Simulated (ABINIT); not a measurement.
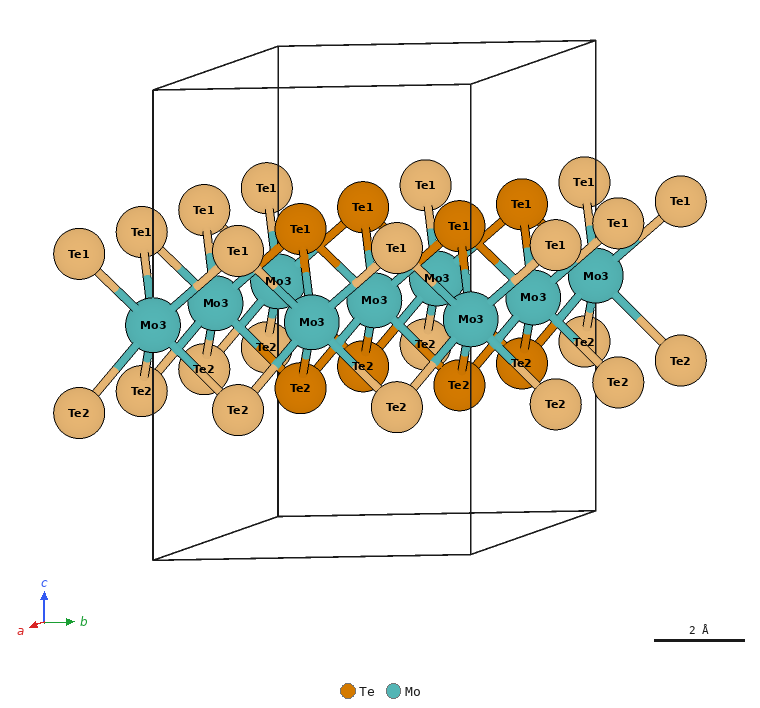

The structure as given in the input (ball-and-stick view of the 2 × 2 repeat of the cell, with the vacuum cut short, seen slightly off an axis; neighbours outside the cell are drawn fainter; atoms are numbered from 1 in the order of the input). An atom can appear more than once, as a periodic image.

## Effective mass calculation of MoTe$_{2}$ (part 1 of 3)

- system: MoTe$_{2}$ (3 atoms in the cell)
- method: Kohn-Sham DFT of a periodic cell, LDA, PseudoDojo NC SR LDA v0.4.1 standard, no spin polarisation (ABINIT 10.8.3)

The structure derives from a Materials Project entry.

### The input
```
# Datasets
ndtset 3

# Pseudopotentials
pp_dirpath "./"
pseudos "Te.upf, Mo.upf"

# Structure
acell 3*1.0 Angstrom
rprim
     3.5602328140     0.0000000000     0.0000000000
    -1.7801164070     3.0832520603     0.0000000000
     0.0000000000     0.0000000000    17.5240578200
ntypat 2
znucl 52 42
natom 3
typat 1 1 2
xred
            1/3            2/3   0.1021445500
            1/3            2/3   0.8978554500
            0.0            0.0            0.0

# Plane-wave basis
ecut 35.0

# Exchange and correlation
ixc 7

# Bands and occupations
occopt 1

# SCF cycle
nstep 80
diemac 6.0

# Output
iomode 3
prteig 0
prtebands 0

# Dataset 1: ground state
kptopt1 1
ngkpt1 6 6 1
nshiftk1 1
shiftk1 0.0 0.0 0.0
nband1 23
tolvrs1 1.0e-14
prtden1 1
prtwf1 0

# Datasets 2 and 3: the band edges
kptopt2 0
nkpt2 1
kpt2
  0.2857142900 0.2857142900 0.0
istwfk2 1*1
nband2 28
getden2 1
kptopt3 0
nkpt3 1
kpt3
  0.2857142900 0.2857142900 0.0
istwfk3 1*1
nband3 28
getden3 1

# Dataset 2: bands at fixed density
iscf2 -2
nbdbuf2 2
tolwfr2 1.0e-20
nstep2 200

# Dataset 3: effective masses
iscf3 -3
getwfk3 2
rfelfd3 2
rfdir3 1 1 1
nqpt3 1
qpt3 0.0 0.0 0.0
tolwfr3 1.0e-20
nbdbuf3 2
nstep3 200
efmas3 1
efmas_bands3 23 24
efmas_calc_dirs3 1
efmas_n_dirs3 5
efmas_dirs3
  1 0 0
  0 1 0
  0 0 1
  1 1 0
  1 1 1
efmas_ntheta3 40
prtwf3 0
prtden3 0
prtpot3 0
```

Run on 1 thread of Arm Neoverse V2, 24 GiB of memory available, shared host.

Launch command:
```bash
abinit run.abi > log 2>&1
```

### Log
```
.Version 10.8.3 of ABINIT
 DATASET    1 : space group P-6 m 2 (#187); Bravais hP (primitive hexag.)
================================================================================
 Values of the parameters that define the memory need for DATASET  1.
     intxc =       0    ionmov =       0      iscf =       7    lmnmax =       6
     lnmax =       6     mgfft =     180  mpssoang =       3    mqgrid =    8820
     natom =       3  nloc_mem =       1    nspden =       1   nspinor =       1
    nsppol =       1      nsym =      12    n1xccc =    2501    ntypat =       2
    occopt =       1   xclevel =       1
       mpw =       12885          nfft =      233280          nkpt =           7
================================================================================
================================================================================

 DATASET    2 : space group P-6 m 2 (#187); Bravais hP (primitive hexag.)
================================================================================
 Values of the parameters that define the memory need for DATASET  2.
     intxc =       0    ionmov =       0      iscf =      -2    lmnmax =       6
     lnmax =       6     mgfft =     180  mpssoang =       3    mqgrid =    8820
     natom =       3  nloc_mem =       1    nspden =       1   nspinor =       1
    nsppol =       1      nsym =      12    n1xccc =    2501    ntypat =       2
    occopt =       1   xclevel =       1
       mpw =       12885          nfft =      233280          nkpt =           1
================================================================================
================================================================================

 DATASET    3 : space group P-6 m 2 (#187); Bravais hP (primitive hexag.)
================================================================================
 Values of the parameters that define the memory need for DATASET  3 (RF).
     intxc =       0      iscf =      -3    lmnmax =      18     lnmax =       6
     mgfft =     180  mpssoang =       3    mqgrid =    8820     natom =       3
  nloc_mem =       1    nspden =       1   nspinor =       1    nsppol =       1
      nsym =      12    n1xccc =    2501    ntypat =       2    occopt =       1
   xclevel =       1
      nfft =      233280          nkpt =           1
================================================================================
================================================================================

--------------------------------------------------------------------------------
------------- Echo of variables that govern the present computation ------------
--------------------------------------------------------------------------------
 -outvars: echo values of preprocessed input variables --------
            acell      1.8897261259E+00  1.8897261259E+00  1.8897261259E+00 Bohr
              amu      1.27600000E+02  9.59400000E+01
           diemac      6.00000000E+00
             ecut      3.50000000E+01 Hartree
           getden1          0
           getden2          1
           getden3          1
           getwfk1          0
           getwfk2          0
           getwfk3          2
             iscf1          7
             iscf2         -2
             iscf3         -3
              ixc           7
           jdtset        1    2    3
           kptopt1          1
           kptopt2          0
           kptopt3          0
         kptrlatt        6    0    0      0    6    0      0    0    1
          kptrlen1     4.03671898E+01
          kptrlen2     3.00000000E+01
          kptrlen3     3.00000000E+01
            natom           3
            nband1         23
            nband2         28
            nband3         28
           nbdbuf1          0
           nbdbuf2          2
           nbdbuf3          2
           ndtset           3
            ngfft          36      36     180
             nkpt1          7
             nkpt2          1
             nkpt3          1
             nqpt1          0
             nqpt2          0
             nqpt3          1
            nstep1         80
            nstep2        200
            nstep3        200
             nsym          12
           ntypat           2
        optdriver1          0
        optdriver2          0
        optdriver3          1
           prtden1          1
           prtden2          1
           prtden3          0
        prtebands           0
           prteig           0
            prtwf1          0
            prtwf2          1
            prtwf3          0
           rfelfd1          0
           rfelfd2          0
           rfelfd3          2
            rprim      3.5602328140E+00  0.0000000000E+00  0.0000000000E+00
                      -1.7801164070E+00  3.0832520603E+00  0.0000000000E+00
                       0.0000000000E+00  0.0000000000E+00  1.7524057820E+01
           shiftk1     0.00000000E+00  0.00000000E+00  0.00000000E+00
           shiftk2     5.00000000E-01  5.00000000E-01  5.00000000E-01
           shiftk3     5.00000000E-01  5.00000000E-01  5.00000000E-01
          spgroup         187
           tolvrs1     1.00000000E-14
           tolvrs2     0.00000000E+00
           tolvrs3     0.00000000E+00
           tolwfr1     0.00000000E+00
           tolwfr2     1.00000000E-20
           tolwfr3     1.00000000E-20
            typat      1  1  2
           useylm1          0
           useylm2          0
           useylm3          1
           xangst     -1.0684223667E-16  2.0555013735E+00  1.7899870002E+00
                      -1.0684223667E-16  2.0555013735E+00  1.5734070820E+01
                       0.0000000000E+00  0.0000000000E+00  0.0000000000E+00
            xcart     -2.0190256599E-16  3.8843346474E+00  3.3825851993E+00
                      -2.0190256599E-16  3.8843346474E+00  2.9733084695E+01
                       0.0000000000E+00  0.0000000000E+00  0.0000000000E+00
             xred      3.3333333333E-01  6.6666666667E-01  1.0214455000E-01
                       3.3333333333E-01  6.6666666667E-01  8.9785545000E-01
                       0.0000000000E+00  0.0000000000E+00  0.0000000000E+00
            znucl       52.00000   42.00000

================================================================================

 chkinp: Checking input parameters for consistency, jdtset=   1.

 chkinp: Checking input parameters for consistency, jdtset=   2.

 chkinp: Checking input parameters for consistency, jdtset=   3.

================================================================================
== DATASET  1 ==================================================================

--- !DatasetInfo
iteration_state: {dtset: 1, }
dimensions: {natom: 3, nkpt: 7, mband: 23, nsppol: 1, nspinor: 1, nspden: 1, mpw: 12885, }
cutoff_energies: {ecut:  35.0, pawecutdg:  -1.0, }
electrons: {nelect:   4.60000000E+01, charge:   0.00000000E+00, occopt:   1.00000000E+00, tsmear:   1.00000000E-02, }
meta: {optdriver: 0, ionmov: 0, optcell: 0, iscf: 7, paral_kgb: 0, }
...

 Exchange-correlation functional for the present dataset will be:
  LDA: Perdew-Wang 92 LSD fit to Ceperley-Alder data - ixc=7
  J.P.Perdew and Y.Wang, PRB 45, 13244 (1992)

 Real(R)+Recip(G) space primitive vectors, cartesian coordinates (Bohr,Bohr^-1):
 R(1)=  6.7278650  0.0000000  0.0000000  G(1)=  0.1486356  0.0858148  0.0000000
 R(2)= -3.3639325  5.8265020  0.0000000  G(2)=  0.0000000  0.1716296  0.0000000
 R(3)=  0.0000000  0.0000000 33.1156699  G(3)=  0.0000000  0.0000000  0.0301972
 Unit cell volume ucvol=  1.2981316E+03 bohr^3
 Angles (23,13,12)=  9.00000000E+01  9.00000000E+01  1.20000000E+02 degrees

 getcut: wavevector=  0.0000  0.0000  0.0000  ngfft=  36  36 180
         ecut(hartree)=     35.000   => boxcut(ratio)=   2.00921

--- Pseudopotential description ------------------------------------------------
- pspini: atom type   1  psp file is ./Te.upf
  52.00000  16.00000  180309                  znucl, zion, pspdat
12 -1012 2 -1 1278                            pspcod,pspxc,lmax,lloc,mmax
     nproj     2     2     2

- pspini: atom type   2  psp file is ./Mo.upf
  42.00000  14.00000  180309                  znucl, zion, pspdat
12 -1012 2 -1 1602                            pspcod,pspxc,lmax,lloc,mmax
     nproj     2     2     2

   4.05643625E+03                                ecore*ucvol(ha*bohr**3)
--------------------------------------------------------------------------------

================================================================================

--- !BeginCycle
iteration_state: {dtset: 1, }
solver: {iscf: 7, nstep: 80, nline: 4, wfoptalg: 0, }
tolerances: {tolvrs: 1.00E-14, }
...

     iter   Etot(hartree)      deltaE(h)  residm     vres2
 ETOT  1  -276.14487440932    -2.761E+02 1.092E+00 5.417E+04
 ETOT  2  -274.91472237074     1.230E+00 2.576E-02 1.298E+05
 ETOT  3  -279.53284469565    -4.618E+00 3.572E-02 2.340E+03
 ETOT  4  -279.60964816633    -7.680E-02 4.141E-03 4.264E+03
 ETOT  5  -279.60434268232     5.305E-03 2.592E-03 3.766E+03
 ETOT  6  -279.63236240771    -2.802E-02 3.931E-04 1.828E+03
 ETOT  7  -279.65099465761    -1.863E-02 2.413E-04 7.525E+02
 ETOT  8  -279.65179255391    -7.979E-04 9.057E-05 6.047E+02
 ETOT  9  -279.65335718035    -1.565E-03 6.725E-05 4.244E+02
 ETOT 10  -279.65591817300    -2.561E-03 2.166E-05 2.410E+00
 ETOT 11  -279.65600894404    -9.077E-05 2.073E-05 8.035E-01
 ETOT 12  -279.65601302630    -4.082E-06 4.742E-06 2.371E-01
 ETOT 13  -279.65600953388     3.492E-06 5.116E-06 2.944E-01
 ETOT 14  -279.65602158898    -1.206E-05 1.528E-06 4.124E-03
 ETOT 15  -279.65602227251    -6.835E-07 1.099E-06 4.616E-03
 ETOT 16  -279.65602267827    -4.058E-07 4.546E-07 2.906E-03
 ETOT 17  -279.65602290297    -2.247E-07 2.963E-07 1.574E-04
 ETOT 18  -279.65602295542    -5.245E-08 1.264E-07 1.850E-06
 ETOT 19  -279.65602298000    -2.458E-08 7.585E-08 2.634E-06
 ETOT 20  -279.65602299214    -1.214E-08 3.541E-08 1.060E-06
 ETOT 21  -279.65602299830    -6.154E-09 1.955E-08 4.327E-08
 ETOT 22  -279.65602300135    -3.056E-09 9.453E-09 3.169E-07
 ETOT 23  -279.65602300291    -1.555E-09 5.007E-09 1.279E-08
 ETOT 24  -279.65602300363    -7.248E-10 2.450E-09 8.778E-08
 ETOT 25  -279.65602300407    -4.362E-10 1.280E-09 1.431E-09
 ETOT 26  -279.65602300423    -1.612E-10 6.286E-10 3.827E-08
 ETOT 27  -279.65602300436    -1.315E-10 3.263E-10 1.075E-08
 ETOT 28  -279.65602300436    -1.705E-12 1.608E-10 2.474E-08
 ETOT 29  -279.65602300446    -9.277E-11 8.339E-11 1.091E-08
 ETOT 30  -279.65602300441     4.292E-11 4.111E-11 1.083E-08
 ETOT 31  -279.65602300436     5.508E-11 2.127E-11 7.790E-09
 ETOT 32  -279.65602300439    -3.610E-11 1.054E-11 9.231E-09
 ETOT 33  -279.65602300445    -5.446E-11 5.380E-12 5.824E-09
 ETOT 34  -279.65602300445     2.103E-12 2.757E-12 5.160E-09
 ETOT 35  -279.65602300446    -1.512E-11 1.358E-12 3.263E-09
 ETOT 36  -279.65602300441     5.565E-11 7.309E-13 2.951E-09
 ETOT 37  -279.65602300444    -3.104E-11 3.365E-13 1.402E-09
 ETOT 38  -279.65602300444    -1.364E-12 2.020E-13 1.375E-09
 ETOT 39  -279.65602300448    -4.331E-11 8.837E-14 1.505E-09
 ETOT 40  -279.65602300436     1.183E-10 6.009E-14 1.360E-10
 ETOT 41  -279.65602300446    -1.019E-10 1.979E-14 6.499E-11
 ETOT 42  -279.65602300444     2.279E-11 1.658E-14 5.422E-11
 ETOT 43  -279.65602300439     5.662E-11 4.949E-15 3.621E-12
 ETOT 44  -279.65602300437     1.512E-11 4.994E-15 1.853E-12
 ETOT 45  -279.65602300444    -7.333E-11 1.278E-15 1.550E-13
 ETOT 46  -279.65602300439     5.701E-11 1.371E-15 2.483E-13
 ETOT 47  -279.65602300440    -1.478E-11 3.295E-16 3.178E-14
 ETOT 48  -279.65602300450    -1.025E-10 3.703E-16 7.828E-15

 At SCF step   48       vres2   =  7.83E-15 < tolvrs=  1.00E-14 =>converged.

 Cartesian components of stress tensor (hartree/bohr^3)
  sigma(1 1)=  6.99162630E-05  sigma(3 2)=  0.00000000E+00
  sigma(2 2)=  6.99162630E-05  sigma(3 1)=  0.00000000E+00
  sigma(3 3)=  4.15855512E-05  sigma(2 1)=  0.00000000E+00

--- !ResultsGS
iteration_state: {dtset: 1, }
comment   : Summary of ground state results
lattice_vectors:
- [  6.7278650,   0.0000000,   0.0000000, ]
- [ -3.3639325,   5.8265020,   0.0000000, ]
- [  0.0000000,   0.0000000,  33.1156699, ]
lattice_lengths: [   6.72786,    6.72786,   33.11567, ]
lattice_angles: [ 90.000,  90.000, 120.000, ] # degrees, (23, 13, 12)
lattice_volume:   1.2981316E+03
convergence: {deltae: -1.025E-10, res2:  7.828E-15, residm:  3.703E-16, diffor: null, }
etotal    :  -2.79656023E+02
entropy   :   0.00000000E+00
fermie    :  -8.53343856E-03
cartesian_stress_tensor: # hartree/bohr^3
- [  6.99162630E-05,   0.00000000E+00,   0.00000000E+00, ]
- [  0.00000000E+00,   6.99162630E-05,   0.00000000E+00, ]
- [  0.00000000E+00,   0.00000000E+00,   4.15855512E-05, ]
pressure_GPa:  -1.7792E+00
xred      :
- [  3.3333E-01,   6.6667E-01,   1.0214E-01, Te]
- [  3.3333E-01,   6.6667E-01,   8.9786E-01, Te]
- [  0.0000E+00,   0.0000E+00,   0.0000E+00, Mo]
cartesian_forces: # hartree/bohr
- [  2.66815227E-29,   1.54045843E-29,  -6.98141457E-03, ]
- [ -1.33407613E-29,  -7.70229215E-30,   6.98141457E-03, ]
- [ -1.33407613E-29,  -7.70229215E-30,  -2.89120579E-19, ]
force_length_stats: {min:   2.89120579E-19, max:   6.98141457E-03, mean:   4.65427638E-03, }
...

 Integrated electronic density in atomic spheres:
 ------------------------------------------------
 Atom  Sphere_radius  Integrated_density
    1        2.00000         11.98526764
    2        2.00000         11.98526764
    3        2.00000         10.53178860
================================================================================

 ----iterations are completed or convergence reached----

 Mean square residual over all n,k,spin=   23.020E-19; max=  37.028E-17
 reduced coordinates (array xred) for    3 atoms
       0.333333333333      0.666666666667      0.102144550000
       0.333333333333      0.666666666667      0.897855450000
       0.000000000000      0.000000000000      0.000000000000
 rms dE/dt=  1.0899E-01; max dE/dt=  2.3119E-01; dE/dt below (all hartree)
    1      -0.000000000000      0.000000000000      0.231194220328
    2       0.000000000000      0.000000000000     -0.231194220328
    3       0.000000000000      0.000000000000      0.000000000000

 cartesian coordinates (angstrom) at end:
    1     -0.00000000000000     2.05550137353333     1.78998700019788
    2     -0.00000000000000     2.05550137353333    15.73407081980212
    3      0.00000000000000     0.00000000000000     0.00000000000000

 cartesian forces (hartree/bohr) at end:
    1      0.00000000000000     0.00000000000000    -0.00698141457096
    2     -0.00000000000000    -0.00000000000000     0.00698141457096
    3     -0.00000000000000    -0.00000000000000    -0.00000000000000
 frms,max,avg= 3.2910704E-03 6.9814146E-03   0.000E+00  0.000E+00  0.000E+00 h/b

 cartesian forces (eV/Angstrom) at end:
    1      0.00000000000000     0.00000000000000    -0.35899877139171
    2     -0.00000000000000    -0.00000000000000     0.35899877139171
    3     -0.00000000000000    -0.00000000000000    -0.00000000000000
 frms,max,avg= 1.6923364E-01 3.5899877E-01   0.000E+00  0.000E+00  0.000E+00 e/A
 length scales=  1.889726125908  1.889726125908  1.889726125908 bohr
              =  1.000000000000  1.000000000000  1.000000000000 angstroms
 Fermi (or HOMO) energy (hartree) =  -0.00853   Average Vxc (hartree)=  -0.18695
 Eigenvalues (hartree) for nkpt=   7  k points:
 kpt#   1, nband= 23, wtk=  0.02778, kpt=  0.0000  0.0000  0.0000 (reduced coord)
  -2.23336   -1.34517   -1.34517   -1.34470   -1.34470   -1.34296   -1.34296   -1.34255
  -1.34255   -1.34225   -1.34188   -1.28521   -1.28024   -1.28024   -0.47156   -0.43577
  -0.18836   -0.07063   -0.07063   -0.06809   -0.04148   -0.04148   -0.02215
 prteigrs : prtvol=0 or 1, do not print more k-points.
```

Time and hardware: the ABINIT run behind this (3 atoms in its input) took 4.9 min (wall time) on one thread of Arm Neoverse V2. The machine was shared with other jobs, which can slow a run.
